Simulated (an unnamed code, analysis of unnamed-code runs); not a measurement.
**Si (Fd-3m): the host for defect calculations**

Before any defect goes in: Si (Fd-3m) at rest, and how it screens a charge.

Main program and level: unnamed code; plane-wave PAW DFT, PBE; relaxation of the host's cell and atoms, in the first sound run; inputs show where later runs differ.

**Measured values to reproduce.**

“Periodic corner holes on the Si(111)-7×7 surface can trap silver atoms” (2022, pmc:9142567) quotes from earlier work for Si, diamond cubic (bulk crystal): lattice constant a (cubic lattice parameter, quoted experimental value) 5.431 Å [literature experimental value quoted without source or temperature in the computational …].

“Enhanced near-infrared absorber: two-step fabricated structured black silicon and its device application” (2018, pmc:6179974) reports for Si, diamond cubic, by absorptance spectroscopy with Tauc analysis (unstructured n-type silicon wafer, reference for black silicon, 300 K): band gap (indirect optical gap from Tauc plot of Kubelka-Munk function) 1.12 eV [Extrapolated Tauc tangent of Kubelka-Munk function at room temperature; phonon-assisted …].

## (1) The structure

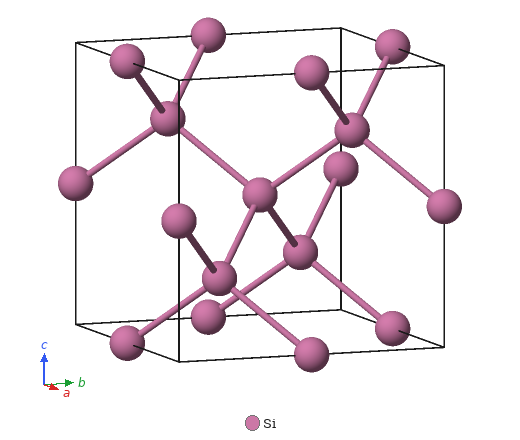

The cell as given, slightly off an axis (silicon pink). This picture shows the conventional cell, with its axes. Some periodic images of atoms are drawn too.

## (2) Host cell relaxation

Lattice and positions are set free, within the symmetry that the program keeps.

cell/input.yaml

```yaml
crystal:
  lattice:
    - [0.0, 2.7163948, 2.7163948]
    - [2.7163948, 0.0, 2.7163948]
    - [2.7163948, 2.7163948, 0.0]
  atoms:
    - { symbol: Si, position: [0.0, 0.0, 0.0] }
    - { symbol: Si, position: [0.25, 0.25, 0.25] }
basis:
  ecutwfc: 420
  xc_grid: 2
hamiltonian:
  xc: pbe
kpoints:
  mp_grid: { grid: [9, 9, 9] }
scf:
  occupations: { method: fixed }
  max_iter: 100
relax:
  f_tol: 0.005
  max_steps: 60
  cell: {}
output:
  forces: true
  stress: true
checkpoint:
  write: "../cell.run"
  compress: false
  write_wavefunctions: false
  write_every: 100000
```

Command:

```console
$ dft run input.yaml --threads 12 --pin off --max-ram 56524MiB --backend cuda --events-out ev --progress --plain --runs-dir out
```

Numbers of over 12 decimals in the logs are rounded to 6 here.

Output:

```text
Engine: dft, aarch64-unknown-linux-gnu
[...]
Pseudopotential: Si, paw, valence charge 4, recommended cutoff 420 eV (normal), Si.paw
Functional definition: PBE
[...]
Crystal: 2 atoms, lattice volume = 40.087 Å³
Basis set: ecut = 420 eV, 749 PW (Γ), exchange–correlation on 54×54×54 points (8 copies of the dense FFT grid, shifted against one another)
Bands: 8, of which v1, the nominal top of the filled ones, is band 4 counted from 1 (3 counted from 0)
[...]
Space group: Fd-3m (ITA 227), of the structure as read, at distance tolerance 3.4e-5 Å
k-points: 35 of 729
[...]
Functional: x = pbe(κ = 0.804, μ = 0.219515), c = pbe(β = 0.066725)
SCF iter   1: F=—  HF=-1271.613409 eV  |F-HF|=—  |Δ(HF+E_count)|=         —  Δρ=1.11e-3  dr2=2.65e-4  ethr=1.77e-3  ⟨swp⟩=4.1  Hψ=2012  notcnv=0  defer=60
[...]
SCF 4 converged in 4 iterations: F = -1271.618702 eV  dr2 = 2.80e-12
relax step   4: F+E_penalty+E_count = -1271.61870216 eV  Δ(F+E_penalty+E_count) = -1.335e-4 eV  max|allowed force component| = 8.558e-17 eV/Å  Δτ_max = 0.0000 Å  P = +0.021 GPa  Ω = 40.913 Å³  stress  [...]
basis re-selected at this cell: Δ(F+E_penalty+E_count) = -1.335e-4 eV, ΔP = +0.006 GPa vs the last step (what re-selecting the basis moved, of the pressure what is left beyond the Pulay correction tha [...]
SCF converged after 4 iterations
Free energy (F): -1271.618702 eV
[...]
Fermi energy:    6.005787 eV
--- Per-component energies (eV) ---
[...]
--- Forces (eV/Å), atoms counted from 1 ---
[...]
--- Stress (GPa, compression-positive) ---
        0.020797       0.000000      -0.000000
        0.000000       0.020797       0.000000
       -0.000000      -0.000000       0.020797
  P = ⅓ Tr σ = 0.0208 GPa (0.208 kbar)
--- Band table (eV; the first three rows and the last of 35) ---
[...]
--- Relaxed structure (3 steps of the walk, 3 accepted, 1 SCFs on fresh bases) ---
[...]
```

Elapsed: 2.5 s, on 1 × NVIDIA GB200 with 12 threads of Arm Neoverse V2, shared host; peak memory 1 GiB.

Relaxation path:

```tsv
step	energy less that of the first step (eV)	largest force component (eV/Å)	pressure (GPa)	volume (Å³)
1	0.0000	0.0000	1.91	40.09
2	-0.0045	0.0000	0.46	40.71
3	-0.0048	0.0000	0.01	40.91
4*	-0.0049	0.0000	0.02	40.91
```

Relaxation steps marked * repeat the geometry before them on a plane-wave basis chosen anew for their cell, so energy and pressure can jump there.

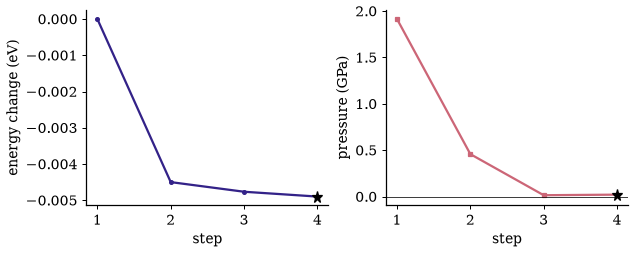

Energy and pressure along the relaxation. Stars mark steps on a basis chosen anew.

```tsv
conventional cell, symmetrised	before	after	change
a (Å)	5.433	5.470	+0.7 %
b (Å)	5.433	5.470	+0.7 %
c (Å)	5.433	5.470	+0.7 %
volume (Å³/atom)	20.04	20.46	+2.1 %
```

The relaxed structure:

```
Si
1.0
     0.00000    2.73491    2.73491
     2.73491    0.00000    2.73491
     2.73491    2.73491    0.00000
Si
2
Direct
  0.00000 0.00000 0.00000
  0.25000 0.25000 0.25000
```

Numbers from this step:

```yaml
pressure: 0.02080 GPa
```

The relaxation ends with a pressure of 0.02 GPa.

## (3) Dielectric tensors of the host

The response to a uniform electric field gives the electronic dielectric tensor.

This step: plane-wave PAW DFPT, PBE; dielectric tensors, Born charges and zone-centre modes of the host (unnamed code).

eps/input.yaml

```yaml
crystal:
  lattice:
    - [0.0, 2.7349101877, 2.7349101877]
    - [2.7349101877, 0.0, 2.7349101877]
    - [2.7349101877, 2.7349101877, 0.0]
  atoms:
    - { symbol: Si, position: [0.0, 0.0, 0.0] }
    - { symbol: Si, position: [0.25, 0.25, 0.25] }
basis:
  ecutwfc: 420
hamiltonian:
  xc: pbe
kpoints:
  mp_grid: { grid: [8, 8, 8] }
scf:
  occupations: { method: fixed }
  max_iter: 100
phonons:
  method: dfpt
  dielectric: true
  rigid_motions: translations
```

Output:

```text
[...]
Crystal: 2 atoms, lattice volume = 40.913 Å³
Basis set: ecut = 420 eV, 821 PW (Γ), exchange–correlation on 64×64×64 points (8 copies of the dense FFT grid, shifted against one another)
Bands: 8, of which v1, the nominal top of the filled ones, is band 4 counted from 1 (3 counted from 0)
[...]
k-points: 95 of 512 (irreducible under 4 space group operations, time reversal used)
[...]
SCF iter   1: F=—  HF=-1271.616145 eV  |F-HF|=—  |Δ(HF+E_count)|=         —  Δρ=1.21e-3  dr2=3.75e-4  ethr=1.77e-3  ⟨swp⟩=4.2  Hψ=5493  notcnv=0  defer=172
[...]
SCF iter   2: F=—  HF=-1271.616478 eV  |F-HF|=—  |Δ(HF+E_count)|=   3.34e-4  Δρ=5.24e-4  dr2=6.41e-5  ethr=4.69e-6  ⟨swp⟩=2.1  Hψ=2048  notcnv=0  defer=180
[...]
SCF iter   2: F=—  HF=-1271.619994 eV  |F-HF|=—  |Δ(HF+E_count)|=   4.60e-7  Δρ=4.73e-5  dr2=8.55e-7  ethr=6.88e-8
SCF iter   3: F=-1271.619994 eV  HF=-1271.619994 eV  |F-HF|=6.09e-9  |Δ(HF+E_count)|=   1.01e-7  Δρ=4.94e-6  dr2=5.80e-9  ethr=1.07e-8
SCF 1 converged in 3 iterations: F = -1271.619994 eV  dr2 = 5.80e-9
[...]
WARN: field response: ε∞ stands inside a basis, on 8×8×8 points; the force constants stand on the 8×8×8 k-mesh, whose period is 11.16 times the interband length at k = (0.0000, 0.0000, 0.0000), direct [...]
SCF converged after 6 iterations
Free energy (F): -1271.616493 eV
[...]
Fermi energy:    6.006712 eV
[...]
--- Band table (eV; the first three rows and the last of 95) ---
[...]
--- Phonons (Γ-DFPT): 1 representative perturbation + reference, on 95 of 512 k-points (Σ response iterations 5) ---
  k mesh reduced under 4 symmetry operations, with k and −k counted as one. Each operation leaves every solved perturbation unchanged. A smaller set is not considered because the run solves the response to a homogeneous field
  ASR residual: 5.370e-6 → 0.000e0 eV/Å²; symmetrization residual: 1.227e-14 eV/Å²
  ASR residual per site (eV/Å²): 5.37e-6 5.37e-6
  Γ frequencies (cm⁻¹): 0.00 0.00 0.00 503.03 503.03 503.03
  ε∞ (high-frequency dielectric tensor):
       12.981663     0.000000    -0.000000
        0.000000    12.981663    -0.000000
       -0.000000    -0.000000    12.981663
  ε⁰ (static dielectric tensor: ions relaxed, cell fixed):
       12.981663     0.000000    -0.000000
        0.000000    12.981663    -0.000000
       -0.000000    -0.000000    12.981663
  ε⁰ − ε∞ (ionic part):
        0.000000    -0.000000     0.000000
       -0.000000     0.000000    -0.000000
        0.000000    -0.000000     0.000000
  softest optical mode at Γ: 503.03 cm⁻¹; the repairs (sum rule, projections) moved no ω² at Γ by more than (0.23 cm⁻¹)²
  Born effective charges Z* (e; rows j = field, columns β = displacement):
    site 0:
         0.00000   -0.00000    0.00000
        -0.00000    0.00000   -0.00000
         0.00000   -0.00000    0.00000
    site 1:
         0.00000    0.00000   -0.00000
         0.00000    0.00000    0.00000
        -0.00000    0.00000    0.00000
  Z* charge neutrality: 1.107e-3 e pre-enforcement
  solved inside a basis spanned on kpoints, on 8×8×8 k-points, its susceptibility summed on 12×12×12: ε∞ is read to err by 4.5e-2, Z* by 4.8e-3 e (field_mesh: kpoints solves on kpoints)
  optical modes at Γ without the LO–TO term, one row a degenerate level:
      ω (cm⁻¹)  modes    IR ((D/Å)²/amu)
        503.03      3             0.0000
  optical modes at Γ + LO–TO along q̂ = [1.0000, 0.0000, 0.0000]:
      ω (cm⁻¹)  modes    IR ((D/Å)²/amu)
        503.03      3             0.0000
  optical modes at Γ + LO–TO along q̂ = [0.0000, 1.0000, 0.0000]:
      ω (cm⁻¹)  modes    IR ((D/Å)²/amu)
        503.03      3             0.0000
  optical modes at Γ + LO–TO along q̂ = [0.0000, 0.0000, 1.0000]:
      ω (cm⁻¹)  modes    IR ((D/Å)²/amu)
        503.03      3             0.0000
[...]
```

Wall time 6.5 s (1 × NVIDIA GB200 with 12 threads); peak memory 1.6 GiB.

Electronic dielectric tensor:

```
12.98  0.00  0.00
 0.00 12.98  0.00
 0.00  0.00 12.98
```

Static dielectric tensor:

```
12.98  0.00  0.00
 0.00 12.98  0.00
 0.00  0.00 12.98
```

The electronic dielectric tensor is isotropic, 12.98. The static dielectric tensor is isotropic, 12.98.

## (4) Primitive cell on a dense mesh

A dense mesh gives the host's converged energy, against which the supercell's sampling is tested.

This step: plane-wave PAW DFT, PBE; single point of the host's primitive cell on a dense mesh (unnamed code).

dense/input.yaml

```yaml
crystal:
  lattice:
    - [0.0, 2.7349101877, 2.7349101877]
    - [2.7349101877, 0.0, 2.7349101877]
    - [2.7349101877, 2.7349101877, 0.0]
  atoms:
    - { symbol: Si, position: [0.0, 0.0, 0.0] }
    - { symbol: Si, position: [0.25, 0.25, 0.25] }
basis:
  ecutwfc: 420
  xc_grid: 2
hamiltonian:
  xc: pbe
kpoints:
  mp_grid: { grid: [9, 9, 9] }
scf:
  occupations: { method: fermi_dirac, width: 0.01 }
  max_iter: 80
```

Output:

```text
[...]
Crystal: 2 atoms, lattice volume = 40.913 Å³
Basis set: ecut = 420 eV, 821 PW (Γ), exchange–correlation on 54×54×54 points (8 copies of the dense FFT grid, shifted against one another)
Bands: 8, of which v1, the nominal top of the filled ones, is band 4 counted from 1 (3 counted from 0)
[...]
k-points: 35 of 729
[...]
SCF iter   1: F=—  HF=-1271.618286 eV  |F-HF|=—  |Δ(HF+E_count)|=         —  Δρ=1.27e-3  dr2=4.18e-4  ethr=1.77e-3  ⟨swp⟩=5.8  Hψ=2553  notcnv=0
[...]
SCF iter   2: F=—  HF=-1271.618688 eV  |F-HF|=—  |Δ(HF+E_count)|=   4.02e-4  Δρ=5.37e-4  dr2=6.91e-5  ethr=5.23e-6  ⟨swp⟩=2.2  Hψ=834  notcnv=0
[...]
SCF iter   5: F=-1271.618702 eV  HF=-1271.618702 eV  |F-HF|=9.09e-11  |Δ(HF+E_count)|=   2.42e-8  Δρ=5.21e-7  dr2=6.66e-11  ethr=2.12e-10  ⟨swp⟩=2.0  Hψ=418  notcnv=0
SCF iter   6: F=-1271.618702 eV  HF=-1271.618702 eV  |F-HF|=9.09e-13  |Δ(HF+E_count)|=  1.00e-10  Δρ=1.19e-7  dr2=3.36e-12  ethr=1.00e-12  ⟨swp⟩=1.0  Hψ=837  notcnv=0
SCF 1 converged in 6 iterations: F = -1271.618702 eV  dr2 = 3.36e-12
[...]
SCF converged after 6 iterations
Free energy (F): -1271.618702 eV
[...]
Fermi energy:    6.313322 eV
[...]
```

Run time: 1.3 s. Hardware: 1 × NVIDIA GB200 with 12 threads; peak memory 1 GiB; 1.5 s of CPU time.

## (5) Self-consistent run

This step: plane-wave PAW DFT, PBE; single point of the defect-free supercell, a test of its k-points (unnamed code).

System of this step: Si (Fd-3m). The cell holds 216 atoms: 216 Si. Cell: a = 16.409 Å, b = 16.409 Å, c = 16.409 Å, α = 90.0°, β = 90.0°, γ = 90.0°.

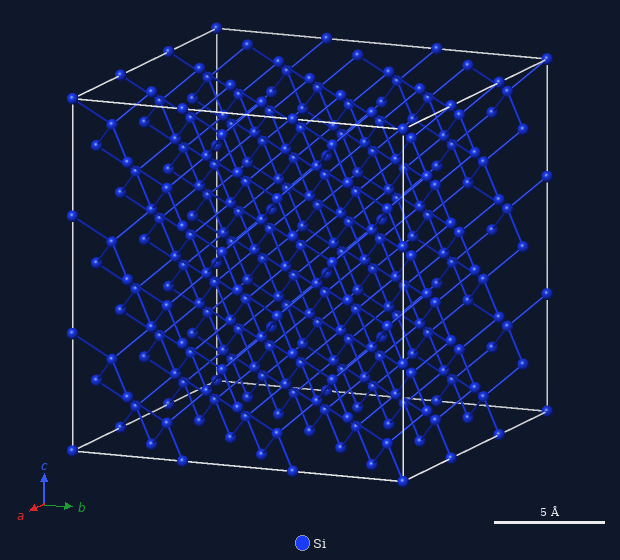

The cell of this step (silicon blue). Bonds to atoms that aren't drawn are left out. Some periodic images of atoms are drawn too.

pristine.sampling/input.yaml

```yaml
crystal:
  lattice:
    - [16.409461126, 0.0, 0.0]
    - [0.0, 16.409461126, 0.0]
    - [0.0, 0.0, 16.409461126]
  atoms:
    - { symbol: Si, position: [0.0, 0.0, 0.0] }
    - { symbol: Si, position: [0.0, 0.1666666667, 0.1666666667] }
    - { symbol: Si, position: [0.1666666667, 0.0, 0.1666666667] }
    - { symbol: Si, position: [0.1666666667, 0.1666666667, 0.0] }
    - { symbol: Si, position: [0.0833333333, 0.0833333333, 0.0833333333] }
    - { symbol: Si, position: [0.0833333333, 0.25, 0.25] }
    - { symbol: Si, position: [0.25, 0.0833333333, 0.25] }
    - { symbol: Si, position: [0.25, 0.25, 0.0833333333] }
    - { symbol: Si, position: [0.0, 0.0, 0.3333333333] }
    - { symbol: Si, position: [0.0, 0.1666666667, 0.5] }
    - { symbol: Si, position: [0.1666666667, 0.0, 0.5] }
    - { symbol: Si, position: [0.1666666667, 0.1666666667, 0.3333333333] }
    - { symbol: Si, position: [0.0833333333, 0.0833333333, 0.4166666667] }
    - { symbol: Si, position: [0.0833333333, 0.25, 0.5833333333] }
    - { symbol: Si, position: [0.25, 0.0833333333, 0.5833333333] }
    - { symbol: Si, position: [0.25, 0.25, 0.4166666667] }
    - { symbol: Si, position: [0.0, 0.0, 0.6666666667] }
    - { symbol: Si, position: [0.0, 0.1666666667, 0.8333333333] }
    - { symbol: Si, position: [0.1666666667, 0.0, 0.8333333333] }
    - { symbol: Si, position: [0.1666666667, 0.1666666667, 0.6666666667] }
    - { symbol: Si, position: [0.0833333333, 0.0833333333, 0.75] }
    - { symbol: Si, position: [0.0833333333, 0.25, 0.9166666667] }
    - { symbol: Si, position: [0.25, 0.0833333333, 0.9166666667] }
    - { symbol: Si, position: [0.25, 0.25, 0.75] }
    - { symbol: Si, position: [0.0, 0.3333333333, 0.0] }
    - { symbol: Si, position: [0.0, 0.5, 0.1666666667] }
    - { symbol: Si, position: [0.1666666667, 0.3333333333, 0.1666666667] }
    - { symbol: Si, position: [0.1666666667, 0.5, 0.0] }
    - { symbol: Si, position: [0.0833333333, 0.4166666667, 0.0833333333] }
    - { symbol: Si, position: [0.0833333333, 0.5833333333, 0.25] }
[... 180 atom lines left out ...]
    - { symbol: Si, position: [0.8333333333, 0.6666666667, 0.8333333333] }
    - { symbol: Si, position: [0.8333333333, 0.8333333333, 0.6666666667] }
    - { symbol: Si, position: [0.75, 0.75, 0.75] }
    - { symbol: Si, position: [0.75, 0.9166666667, 0.9166666667] }
    - { symbol: Si, position: [0.9166666667, 0.75, 0.9166666667] }
    - { symbol: Si, position: [0.9166666667, 0.9166666667, 0.75] }
basis:
  ecutwfc: 420
  xc_grid: 2
hamiltonian:
  xc: pbe
kpoints:
  mp_grid: { grid: [1, 1, 1] }
scf:
  occupations: { method: fermi_dirac, width: 0.01 }
  max_iter: 80
```

Output:

```text
[...]
Crystal: 216 atoms, lattice volume = 4418.582 Å³
Basis set: ecut = 420 eV, 86407 PW (Γ), exchange–correlation on 240×240×240 points (8 copies of the dense FFT grid, shifted against one another)
Bands: 648, of which v1, the nominal top of the filled ones, is band 432 counted from 1 (431 counted from 0)
[...]
k-points: 1
[...]
SCF iter   1: F=—  HF=-137331.810924 eV  |F-HF|=—  |Δ(HF+E_count)|=         —  Δρ=8.91e-4  dr2=1.74e-2  ethr=1.77e-3  ⟨swp⟩=6.0  Hψ=2987  notcnv=0  defer=93
[...]
SCF iter   2: F=—  HF=-137331.838303 eV  |F-HF|=—  |Δ(HF+E_count)|=   2.74e-2  Δρ=4.61e-4  dr2=4.91e-3  ethr=2.02e-6  ⟨swp⟩=3.0  Hψ=1100  notcnv=0  defer=204
[...]
automatic band count: iteration 3 solves 500 bands in place of 648: the levels show a gap, and the empty bands left out lie too high to hold charge; the band table lists the bands solved (type scf.n_e [...]
[...]
SCF iter   5: F=-137331.840803 eV  HF=-137331.840803 eV  |F-HF|=1.11e-7  |Δ(HF+E_count)|=   5.06e-6  Δρ=4.22e-6  dr2=9.07e-7  ethr=4.52e-9  ⟨swp⟩=2.0  Hψ=876  notcnv=0  defer=56
SCF iter   6: F=-137331.840803 eV  HF=-137331.840803 eV  |F-HF|=1.98e-9  |Δ(HF+E_count)|=   1.49e-8  Δρ=6.38e-7  dr2=3.36e-8  ethr=1.05e-10  ⟨swp⟩=1.0  Hψ=1380  notcnv=0
SCF 1 converged in 6 iterations: F = -137331.840803 eV  dr2 = 3.36e-8
[...]
SCF converged after 6 iterations
Free energy (F): -137331.840803 eV
[...]
Fermi energy:    6.383028 eV
[...]
```

Elapsed: 3.1 s, on 1 × NVIDIA GB200 with 12 threads; peak memory 1.6 GiB; 4.9 s of CPU time.

This step gave:

| Item | Value |
| --- | --- |
| energy over dense mesh | 0.01379 eV/atom |

## (6) What came out

```yaml
primitive_cell_vectors_lengths: 3.868, 3.868, 3.868 Å
electronic_dielectric_constant: 12.98
static_dielectric_constant: 12.98
gap_on_the_k_mesh_of_the_response_run_pbe: 0.65 eV
energy_an_atom_at_the_zone_centre_alone_less_that_on_the_dense_mesh: 0.014 eV
```

What this shows: Step 2: The cell grew by 2.1 % in volume. The k-mesh can miss the band edges, so this gap is an upper bound at this level. All at zero temperature.

Comparison with the measured values:

| quantity | measured | PBE |
| --- | --- | --- |
| lattice constant a (Å) | 5.431 | 5.470 (+0.7 %) |
| band gap (gap on the k-mesh) (eV) | 1.12 | 0.62 (-0.50 eV) |

Measured values from pmc:9142567 (2022) and pmc:6179974 (2018).

Verdict: The lattice constant a is off by +0.7 %: fair agreement. The band gap is off by -0.50 eV. Local and semilocal functionals usually give gaps below the measured ones. The computed gap is read on a k-mesh, which can miss the band edges. An optical gap can lie under the band gap by the exciton's binding. Zero-point and thermal motion shift the measured gap. The grades are ours: good and fair within 0.7 and 1.5 % for the lattice constant a. For lattice constants the calculation has a static lattice, without zero-point motion or thermal expansion. As a rule both would widen the computed cell, so the excess over experiment is if anything larger than shown.

[Logs are printed without paths, hosts, clocks, repeated set-up lines and the standing remarks that a program may print on its own settings, such as how far it seeks lower states.]

[Hosts, paths, dates, database ids (printed as entryN), source tags and the programs' standing remarks are cut or masked in the printed files.]

[Runs of the host that timed out are not shown.]

[For some hosts the program warned that the k-mesh of the response run may be too coarse for force constants and the static dielectric constant; such warnings are not always shown.]
